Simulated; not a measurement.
# interstitial C in BW2: molecular dynamics

Purpose: to see whether the interstitial stays in its void or moves on. The start is relaxed first. Runs: 200 steps of 1 fs under a Langevin thermostat at 1200 K; 300 steps of 1 fs under a Nosé-Hoover thermostat at 1680 K. The host cell (I4/mcm) has 12 atoms; the extra atom is the last.

Program: an electronic-structure code. Level of theory: DFT LDA, plane waves, PAW, scalar-relativistic, no spin polarisation. These are calculated values, not measurements.

### Step 1. The structure to begin with

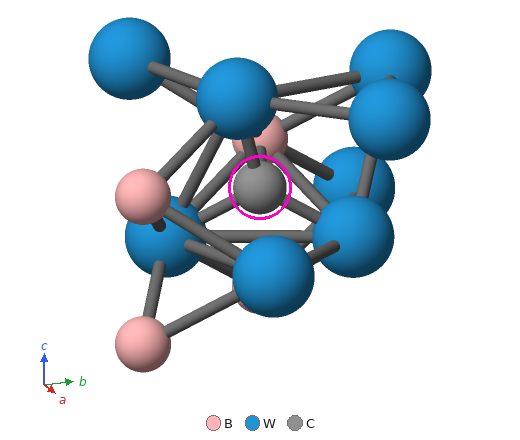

Start, viewed slightly off an axis; boron pink, tungsten blue, carbon grey. Each atom of the cell is drawn once, at one copy chosen for all pictures, so bonds across the cell's faces may be missing. Ringed: C13.

Coordinates:

```xyz
13
Lattice="5.5672 0.0000 0.0000 0.0000 5.5672 0.0000 0.0000 0.0000 4.7659" Properties=species:S:1:pos:R:3 pbc="T T T"
B     0.0000    0.0000    1.1915
B     0.0000    0.0000    3.5744
W     1.8355    0.9481    2.3829
W     4.6190    1.8355    2.3829
W     0.9481    1.8355    0.0000
W     3.7317    0.9481    0.0000
B     2.7836    2.7836    3.5744
B     2.7836    2.7836    1.1915
W     4.6190    3.7317    0.0000
W     1.8355    4.6190    0.0000
W     3.7317    4.6190    2.3829
W     0.9481    3.7317    2.3829
C     1.5603    5.0771    3.2225
```

### Step 2. Preparing the start

input.yaml reads:

```yaml
accuracy: low
crystal:
  lattice:
    - [5.567168, 0.0, 0.0]
    - [0.0, 5.567168, 0.0]
    - [0.0, 0.0, 4.765879]
  atoms:
    - { symbol: B, position: [0.0, 0.0, 0.25] }
    - { symbol: B, position: [0.0, 0.0, 0.75] }
    - { symbol: W, position: [0.3296931, 0.1703069, 0.5] }
    - { symbol: W, position: [0.8296931, 0.3296931, 0.5] }
    - { symbol: W, position: [0.1703069, 0.3296931, 0.0] }
    - { symbol: W, position: [0.6703069, 0.1703069, 0.0] }
    - { symbol: B, position: [0.5, 0.5, 0.75] }
    - { symbol: B, position: [0.5, 0.5, 0.25] }
    - { symbol: W, position: [0.8296931, 0.6703069, 0.0] }
    - { symbol: W, position: [0.3296931, 0.8296931, 0.0] }
    - { symbol: W, position: [0.6703069, 0.8296931, 0.5] }
    - { symbol: W, position: [0.1703069, 0.6703069, 0.5] }
    - { symbol: C, position: [0.2802695, 0.9119747, 0.6761513] }
basis:
  ecutwfc: 420.0
kpoints:
  mp_grid: { grid: [2, 2, 2] }
hamiltonian:
  xc: lda
scf:
  occupations: { method: fermi_dirac, width: 0.15 }
  lower_state_search: "off"
relax:
  f_tol: 0.08
  max_steps: 25
  adjacent_minimum: "off"
```

Launch:

```console
dft run input.yaml --threads 1 --pin off --max-ram 3072MiB --backend cpu --events-out ev --progress --plain --runs-dir out
```

The program printed (excerpt; [...] marks lines left out):

```text
Warning: RAYON_NUM_THREADS=1 ignored (pool sized by the plan → 1); use --threads N
band count auto-derived: 78 (N_el = 128.0; filled up to band 64; 77 by the electrons, moments and atoms)
[...]
Pseudopotentials: kind: paw
Pseudopotential: B, paw, valence charge 3, recommended cutoff 420 eV (normal), B.paw
Pseudopotential: W, paw, valence charge 14, recommended cutoff 420 eV (normal), W.paw
Pseudopotential: C, paw, valence charge 4, recommended cutoff 420 eV (normal), C.paw
Functional definition: SPW92
[...]
Crystal: 13 atoms, lattice volume = 147.711 Å³
Basis set: ecut = 420 eV, 2915 PW (Γ)
Bands: 78, of which v1, the nominal top of the filled ones, is band 64 counted from 1 (63 counted from 0)
Symmetry: 1 space group operations
Space group: P1 (ITA 1), of the structure as read, at distance tolerance 5.3e-5 Å
k-points: 8
[...]
SCF iter   1: F=—  HF=-81875.529589 eV  |F-HF|=—  |Δ(HF+E_count)|=         —  Δρ=1.35e-2  dr2=3.96e-1  ethr=1.77e-3  ⟨swp⟩=5.4  Hψ=2378  notcnv=0
[...]
relax step   1: F+E_penalty+E_count = -81875.44737283 eV  Δ(F+E_penalty+E_count) = +0.000e0 eV  max|allowed force component| = 1.459e1 eV/Å  Δτ_max = 0.0000 Å  (6 SCF iters, dr2 threshold 1.00e-4 eV, accepted)
[...]
relax step   2: F+E_penalty+E_count = -81879.39734464 eV  Δ(F+E_penalty+E_count) = -3.950e0 eV  max|allowed force component| = 3.105e0 eV/Å  Δτ_max = 0.1961 Å  (6 SCF iters, dr2 threshold 1.00e-4 eV, accepted)
[...]
relax step   3: F+E_penalty+E_count = -81879.87705104 eV  Δ(F+E_penalty+E_count) = -4.797e-1 eV  max|allowed force component| = 1.382e0 eV/Å  Δτ_max = 0.1222 Å  (6 SCF iters, dr2 threshold 1.00e-4 eV, accepted)
```

### Step 3. The log goes on: start relaxed

The log, continued:

```text
preconditioner: auto → Kerker (q_TF=auto, 2.664 Å⁻¹)  [metal: Δε(μ)=0.036 eV  Ē_g=6.805 eV  σ=0.150 eV  W_gap=0.06  n_scr=48 (ndim 8)  ℏωp=24.4 eV  f_vac=0.000  D(μ)=6.77/eV (n_scr^D=72)]
relax step   4: F+E_penalty+E_count = -81880.04164301 eV  Δ(F+E_penalty+E_count) = -1.646e-1 eV  max|allowed force component| = 1.011e0 eV/Å  Δτ_max = 0.0833 Å  (6 SCF iters, dr2 threshold 1.00e-4 eV, accepted)
preconditioner: auto → Kerker (q_TF=auto, 2.664 Å⁻¹)  [metal: Δε(μ)=0.024 eV  Ē_g=6.812 eV  σ=0.150 eV  W_gap=0.04  n_scr=48 (ndim 8)  ℏωp=24.4 eV  f_vac=0.000  D(μ)=6.95/eV (n_scr^D=72)]
relax step   5: F+E_penalty+E_count = -81880.18736519 eV  Δ(F+E_penalty+E_count) = -1.457e-1 eV  max|allowed force component| = 8.900e-1 eV/Å  Δτ_max = 0.0870 Å  (6 SCF iters, dr2 threshold 1.00e-4 eV, accepted)
preconditioner: auto → Kerker (q_TF=auto, 2.664 Å⁻¹)  [metal: Δε(μ)=0.053 eV  Ē_g=6.845 eV  σ=0.150 eV  W_gap=0.09  n_scr=48 (ndim 8)  ℏωp=24.4 eV  f_vac=0.000  D(μ)=6.31/eV (n_scr^D=48)]
relax step   6: F+E_penalty+E_count = -81880.60760234 eV  Δ(F+E_penalty+E_count) = -4.202e-1 eV  max|allowed force component| = 1.412e0 eV/Å  Δτ_max = 0.1916 Å  (6 SCF iters, dr2 threshold 1.00e-4 eV, accepted)
preconditioner: auto → Kerker (q_TF=auto, 2.664 Å⁻¹)  [metal: Δε(μ)=0.090 eV  Ē_g=6.862 eV  σ=0.150 eV  W_gap=0.15  n_scr=48 (ndim 8)  ℏωp=24.4 eV  f_vac=0.000  D(μ)=5.82/eV (n_scr^D=48)]
relax step   7: F+E_penalty+E_count = -81880.92323040 eV  Δ(F+E_penalty+E_count) = -3.156e-1 eV  max|allowed force component| = 1.046e0 eV/Å  Δτ_max = 0.1948 Å  (6 SCF iters, dr2 threshold 1.00e-4 eV, accepted)
preconditioner: auto → Kerker (q_TF=auto, 2.664 Å⁻¹)  [metal: Δε(μ)=0.031 eV  Ē_g=6.839 eV  σ=0.150 eV  W_gap=0.05  n_scr=48 (ndim 8)  ℏωp=24.4 eV  f_vac=0.000  D(μ)=5.98/eV (n_scr^D=48)]
relax step   8: F+E_penalty+E_count = -81880.99814279 eV  Δ(F+E_penalty+E_count) = -7.491e-2 eV  max|allowed force component| = 5.518e-1 eV/Å  Δτ_max = 0.0905 Å  (6 SCF iters, dr2 threshold 1.00e-4 eV, accepted)
preconditioner: auto → Kerker (q_TF=auto, 2.664 Å⁻¹)  [metal: Δε(μ)=0.043 eV  Ē_g=6.852 eV  σ=0.150 eV  W_gap=0.07  n_scr=48 (ndim 8)  ℏωp=24.4 eV  f_vac=0.000  D(μ)=5.78/eV (n_scr^D=48)]
relax step   9: F+E_penalty+E_count = -81881.02218000 eV  Δ(F+E_penalty+E_count) = -2.404e-2 eV  max|allowed force component| = 2.301e-1 eV/Å  Δτ_max = 0.1089 Å  (6 SCF iters, dr2 threshold 8.48e-5 eV, accepted)
preconditioner: auto → Kerker (q_TF=auto, 2.664 Å⁻¹)  [metal: Δε(μ)=0.076 eV  Ē_g=6.843 eV  σ=0.150 eV  W_gap=0.13  n_scr=48 (ndim 8)  ℏωp=24.4 eV  f_vac=0.000  D(μ)=5.87/eV (n_scr^D=48)]
relax step  10: F+E_penalty+E_count = -81881.03197919 eV  Δ(F+E_penalty+E_count) = -9.799e-3 eV  max|allowed force component| = 1.237e-1 eV/Å  Δτ_max = 0.0241 Å  (6 SCF iters, dr2 threshold 9.21e-6 eV, accepted)
preconditioner: auto → Kerker (q_TF=auto, 2.664 Å⁻¹)  [metal: Δε(μ)=0.080 eV  Ē_g=6.847 eV  σ=0.150 eV  W_gap=0.13  n_scr=48 (ndim 8)  ℏωp=24.4 eV  f_vac=0.000  D(μ)=5.85/eV (n_scr^D=48)]
relax step  11: F+E_penalty+E_count = -81881.03508771 eV  Δ(F+E_penalty+E_count) = -3.109e-3 eV  max|allowed force component| = 7.887e-2 eV/Å  Δτ_max = 0.0094 Å  (6 SCF iters, accepted)
preconditioner: auto → Kerker (q_TF=auto, 2.664 Å⁻¹)  [metal: Δε(μ)=0.075 eV  Ē_g=6.850 eV  σ=0.150 eV  W_gap=0.12  n_scr=48 (ndim 8)  ℏωp=24.4 eV  f_vac=0.000  D(μ)=5.85/eV (n_scr^D=48)]
[...]
iter 5 did not close the SCF: its close was put off for the readings that it lacked (scf_convergence_deferred on its scf_iter line)
SCF iter   5: F=-81881.037851 eV  HF=-81881.037851 eV  |F-HF|=1.89e-8  |Δ(HF+E_count)|=   8.62e-8  Δρ=4.20e-6  dr2=3.16e-8  ethr=4.69e-10  ⟨swp⟩=2.0  Hψ=935  notcnv=0
SCF iter   6: F=-81881.037851 eV  HF=-81881.037851 eV  |F-HF|=5.82e-10  |Δ(HF+E_count)|=   6.49e-9  Δρ=6.76e-7  dr2=9.38e-10  ethr=2.47e-11  ⟨swp⟩=2.1  Hψ=2007  notcnv=0
SCF 12 converged in 6 iterations: F = -81881.037851 eV  dr2 = 9.38e-10
relax step  12: F+E_penalty+E_count = -81881.03785115 eV  Δ(F+E_penalty+E_count) = -2.763e-3 eV  max|allowed force component| = 6.794e-2 eV/Å  Δτ_max = 0.0273 Å  (6 SCF iters, accepted)
SCF converged after 6 iterations
Free energy (F): -81881.037851 eV
Harris-Foulkes:  -81881.037851 eV  (|F-HF|=5.82e-10)
Internal energy: -81880.600390 eV  (E = F + TS)
E sigma→0 (E₀):  -81880.819121 eV
Entropy (-TS):   -0.437461 eV (-33.651 meV/atom)
Fermi energy:    21.873655 eV
--- Per-component energies (eV) ---
  E_band       = -519.959916
  E_kinetic    = 3931.586788
  E_local      = -5112.762311  (includes V_loc(G=0)·N_el)
  E_nonlocal   = 127.388291
  E_hartree    = 1871.468469
  E_xc         = -2312.093396
  E_vxc        = -2143.678453  (∫ρ·V_xc dr)
  E_paw        = -66862.227745  (= ΣΔE_a)
  E_vpaw       = -1065.430596  (= ΣTr[D̂ρ^β])
  E_aug_tail   = -0.000500  (compensation charges beyond the density's cutoff)
  E_ewald      = -13526.471379
  E_core_change = 2.511393  (= ΣΔE_core)
  E_smearing   = -0.437461  (= −TS)
  E_closure    = 0.000000  (closes the sum)
  Σ components = -81881.037851   (vs F -81881.037851, Δ=0.00e0)
--- Forces (eV/Å), atoms counted from 1 ---
  atom   1  B      0.00356966     0.00651699     0.02224799
  atom   2  B      0.01525880    -0.00481909     0.00278817
  atom   3  W      0.03267769     0.01776503     0.02167906
  atom   4  W      0.00738552     0.04525925    -0.01828348
  atom   5  W      0.01537329     0.00068768     0.00181546
  atom   6  W      0.00646587    -0.01155000    -0.01244392
  atom   7  B     -0.00329293     0.00258636     0.00182949
  atom   8  B      0.00643375    -0.03455559    -0.00183037
  atom   9  W     -0.05759023     0.04103432    -0.02985432
  atom  10  W      0.01569156    -0.03061331     0.02853506
  atom  11  W      0.00698193    -0.00181612     0.01682323
  atom  12  W      0.01898322    -0.02100372    -0.01776062
  atom  13  C     -0.06793819    -0.00949629    -0.01554095
  max |Σ_I F_I| component: 4.79e-6 eV/Å
--- Relaxed structure (12 steps of the walk, 12 accepted, 0 SCFs on fresh bases) ---
  F+E_penalty+E_count = -81881.03785115 eV   max|allowed force component| = 6.794e-2 eV/Å
  atoms:
    - { symbol: B, position: [-0.022788448997904873, -0.0043794820656346736, 0.2281548024466754] }
    - { symbol: B, position: [-0.009464320906546614, -0.023999173991829437, 0.8039636874161311] }
    - { symbol: W, position: [0.3350975233558525, 0.21993998877112247, 0.43355478122731966] }
    - { symbol: W, position: [0.8246558640813897, 0.3258020143324784, 0.47077018947246085] }
    - { symbol: W, position: [0.1647853479937036, 0.3127211044828507, -0.04513381701415215] }
    - { symbol: W, position: [0.6580184324441004, 0.14686490186903461, -0.04012783353381408] }
    - { symbol: B, position: [0.5063464152132358, 0.5012492046307273, 0.7676578568714169] }
    - { symbol: B, position: [0.5253045505273851, 0.47245296036357187, 0.16909307624857914] }
    - { symbol: W, position: [0.8388140092661398, 0.6506015362503502, 0.015595877106581692] }
    - { symbol: W, position: [0.3287261627558173, 0.7920992103008276, 0.06912775834401076] }
    - { symbol: W, position: [0.6622597932712695, 0.8302777052619252, 0.5141928095423551] }
    - { symbol: W, position: [0.15674147611312747, 0.6877429446762511, 0.5424521840113409] }
    - { symbol: C, position: [0.3117726948824299, 1.0006017851183246, 0.7468499278610942] }
```

Wall time 30 s (1 thread of AMD EPYC 9R14 (Zen 4), shared host); peak memory 0.48 GiB.

Step by step:

```
step  energy from step 1 (eV/cell)  largest force component (eV/Å)
   1                        0.0000                         14.5872
   2                       -3.9500                          3.1049
   3                       -4.4297                          1.3821
   4                       -4.5943                          1.0108
   5                       -4.7400                          0.8900
   6                       -5.1602                          1.4122
   7                       -5.4759                          1.0458
   8                       -5.5508                          0.5518
   9                       -5.5748                          0.2301
  10                       -5.5846                          0.1237
  11                       -5.5877                          0.0789
  12                       -5.5905                          0.0679
```

Step 1 is the start.

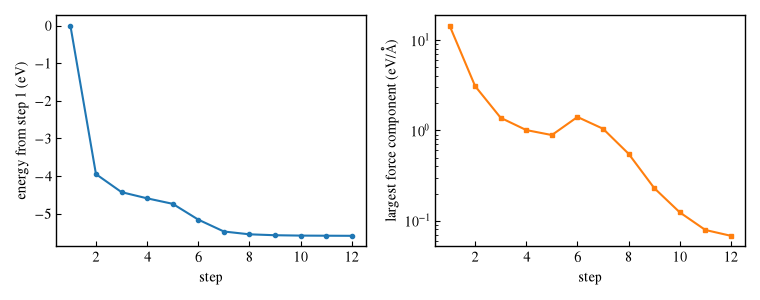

How energy and force went from step to step.

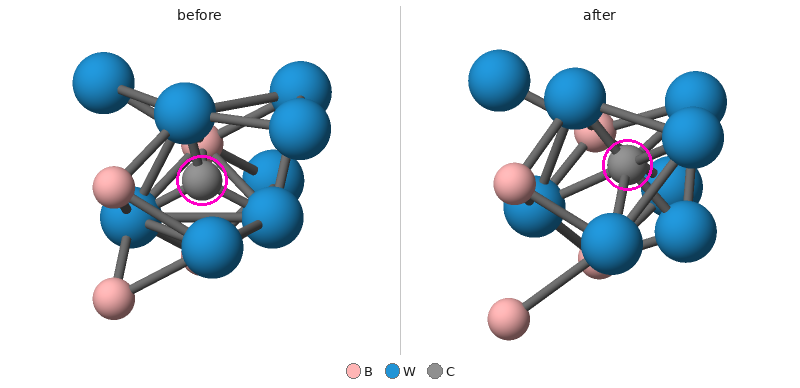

The structure before (left) and after (right), drawn at the same scale. Each atom of the cell is drawn once, at one copy chosen for all pictures, so bonds across the cell's faces may be missing.

The atom that moved most is C13, by 0.62 Å.

### Step 4. Run 1

200 steps of 1 fs under a Langevin thermostat at 1200 K, from the relaxed start.

input.yaml reads:

```yaml
accuracy: low
crystal:
  lattice:
    - [5.567168, 0.0, 0.0]
    - [0.0, 5.567168, 0.0]
    - [0.0, 0.0, 4.765879]
  atoms:
    - { symbol: B, position: [-0.02278845, -0.00437948, 0.2281548] }
    - { symbol: B, position: [-0.00946432, -0.02399917, 0.80396369] }
    - { symbol: W, position: [0.33509752, 0.21993999, 0.43355478] }
    - { symbol: W, position: [0.82465586, 0.32580201, 0.47077019] }
    - { symbol: W, position: [0.16478535, 0.3127211, -0.04513382] }
    - { symbol: W, position: [0.65801843, 0.1468649, -0.04012783] }
    - { symbol: B, position: [0.50634642, 0.5012492, 0.76765786] }
    - { symbol: B, position: [0.52530455, 0.47245296, 0.16909308] }
    - { symbol: W, position: [0.83881401, 0.65060154, 0.01559588] }
    - { symbol: W, position: [0.32872616, 0.79209921, 0.06912776] }
    - { symbol: W, position: [0.66225979, 0.83027771, 0.51419281] }
    - { symbol: W, position: [0.15674148, 0.68774294, 0.54245218] }
    - { symbol: C, position: [0.31177269, 1.00060179, 0.74684993] }
basis:
  ecutwfc: 200.0
kpoints:
  mp_grid: { grid: [2, 2, 2] }
hamiltonian:
  xc: lda
scf:
  occupations: { method: fermi_dirac, width: 0.15 }
  lower_state_search: "off"
  max_iter: 52
md:
  timestep: 1
  n_steps: 200
  ensemble: nvt_langevin
  temperature: 1200.0
  initial_velocities: maxwell_boltzmann
  seed: 342978
  friction: 0.02
```

Launch:

```console
dft run input.yaml --threads 1 --pin off --max-ram 3072MiB --backend cpu --events-out ev --progress --plain --runs-dir out
```

The program printed (excerpt; [...] marks lines left out):

```text
Warning: md: disabling space-group detection — thermal motion breaks the input geometry's symmetry, so no spatial operation reduces the k-mesh or symmetrises the density; time reversal is kept, so that k and −k are solved as one point where they differ and the mesh holds both, and exact [...]
Warning: basis.ecutwfc = 200 eV is below the records' recommended 420 eV, and the density's cutoff is lower with it unless basis.ecutrho_ratio is high enough to keep the records' density cutoff: compare with a run at a higher cutoff
Warning: RAYON_NUM_THREADS=1 ignored (pool sized by the plan → 1); use --threads N
band count auto-derived: 78 (N_el = 128.0; filled up to band 64; 77 by the electrons, moments and atoms)
[...]
md step     0: t =     0.00 fs  T =  1107.7 K  F+E_penalty+E_count = -81845.78279988 eV  E_kin = 1.861344 eV  (7 SCF iters)
[...]
md step    10: t =    10.00 fs  T =   641.2 K  F+E_penalty+E_count = -81845.16824885 eV  E_kin = 1.077517 eV  (6 SCF iters)
[...]
md step    20: t =    20.00 fs  T =   600.2 K  F+E_penalty+E_count = -81845.14222311 eV  E_kin = 1.008512 eV  (6 SCF iters)
[...]
md step    30: t =    30.00 fs  T =   803.4 K  F+E_penalty+E_count = -81845.02542330 eV  E_kin = 1.349998 eV  (6 SCF iters)
[...]
md step    39: t =    39.00 fs  T =   778.4 K  F+E_penalty+E_count = -81844.80079092 eV  E_kin = 1.308038 eV  (5 SCF iters)
md step    40: t =    40.00 fs  T =   837.6 K  F+E_penalty+E_count = -81844.83644006 eV  E_kin = 1.407519 eV  (6 SCF iters)
```

### Step 5. More of the same log: dynamics from the start

Output, continued (excerpt; [...] marks lines left out):

```text
md step    41: t =    41.00 fs  T =   848.0 K  F+E_penalty+E_count = -81844.86572704 eV  E_kin = 1.425035 eV  (5 SCF iters)
[...]
md step    64: t =    64.00 fs  T =   879.0 K  F+E_penalty+E_count = -81844.85299106 eV  E_kin = 1.477104 eV  (5 SCF iters)
[...]
md step    87: t =    87.00 fs  T =   982.3 K  F+E_penalty+E_count = -81844.50514220 eV  E_kin = 1.650589 eV  (5 SCF iters)
[...]
  atom   3  W      1.97553619    -1.58129133     1.09353596
  atom   4  W      0.73860622     1.20473354    -0.50615829
  atom   5  W     -1.79842622     0.59773377    -1.54415373
  atom   6  W      2.51758116    -2.26805145    -1.94078294
  atom   7  B     -1.37328387    -0.56877270    -0.33152243
  atom   8  B     -1.82788054     1.52985537     2.67029058
[...]
--- MD trajectory: 200 steps, t = 0.0 → 200.0 fs ---
  final state: T = 1185.0 K   F+E_penalty+E_count = -81843.95118204 eV   E_kin = 1.991312 eV
```

Run time: 3.1 min. Hardware: 1 thread of AMD EPYC 9R14 (Zen 4), shared host; peak memory 0.41 GiB.

### Step 6. Frames and traces

One step in 11; energies are changes from step 0; msd is the mean square displacement from the start, the centre of mass held:

```
time (fs)  T (K)  potential energy change (meV/atom)  msd B (Å²)  msd C (Å²)  msd W (Å²)
      0.0   1108                                 0.0       0.000       0.000       0.000
     11.0    606                                53.8       0.022       0.002       0.002
     22.0    698                                38.2       0.016       0.015       0.004
     33.0    727                                81.3       0.021       0.076       0.007
     44.0    846                                69.1       0.030       0.053       0.011
     55.0    636                                94.1       0.029       0.015       0.014
     66.0    832                                78.3       0.028       0.031       0.017
     77.0    848                                91.0       0.036       0.024       0.019
     88.0    890                                97.3       0.029       0.031       0.018
     99.0   1220                                74.8       0.029       0.020       0.017
    110.0    845                                94.7       0.035       0.030       0.018
    121.0   1226                                96.2       0.041       0.022       0.020
    132.0   1218                               140.5       0.042       0.055       0.023
    143.0   1328                               164.4       0.032       0.050       0.027
    154.0   1246                               163.3       0.044       0.061       0.030
    165.0   1428                               172.7       0.056       0.034       0.032
    176.0   1306                               141.1       0.056       0.002       0.033
    187.0   1278                               142.3       0.062       0.018       0.032
    198.0   1234                               142.1       0.080       0.042       0.029
    200.0   1185                               140.9       0.087       0.042       0.029
```

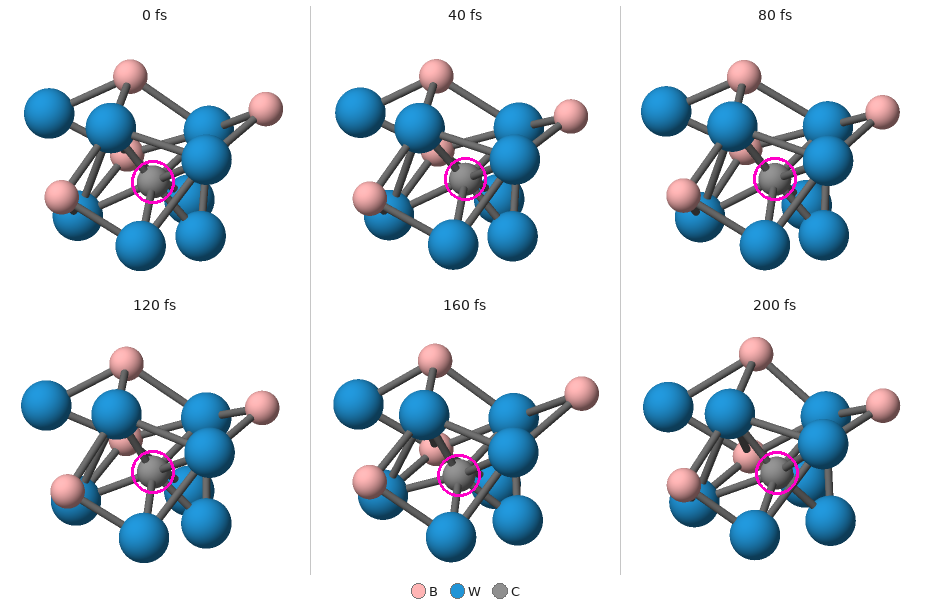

The system at six times, viewed slightly off an axis. Each atom of the cell is drawn once, at one copy chosen for all pictures, so bonds across the cell's faces may be missing. Atoms are followed across the cell's faces. Sticks are the contacts of the first frame, kept unless stretched by 40 %.

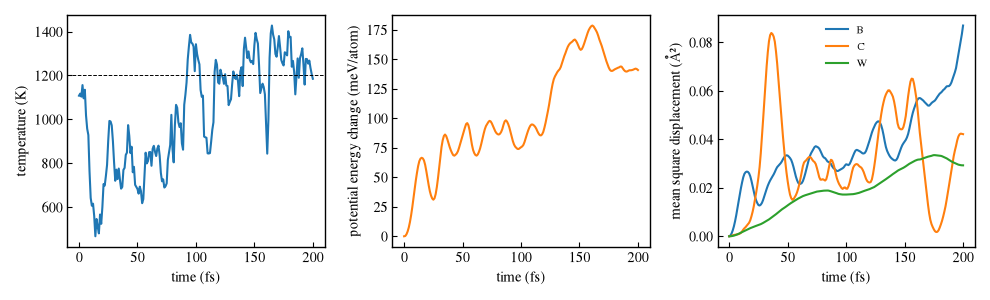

Traces against time; each panel has its own scale. The dashed line is the set temperature.

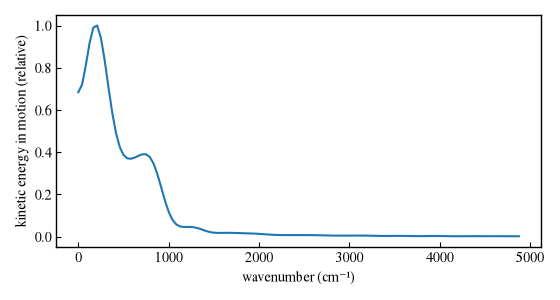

Power spectrum of the mass-weighted velocities; a run of 200 fs resolves no finer than about 330 cm⁻¹.

Maxima of the velocity power spectrum (cm⁻¹, relative height; resolution about 330 cm⁻¹): 210 (100), 710 (39).

[end of part 1 of 3]
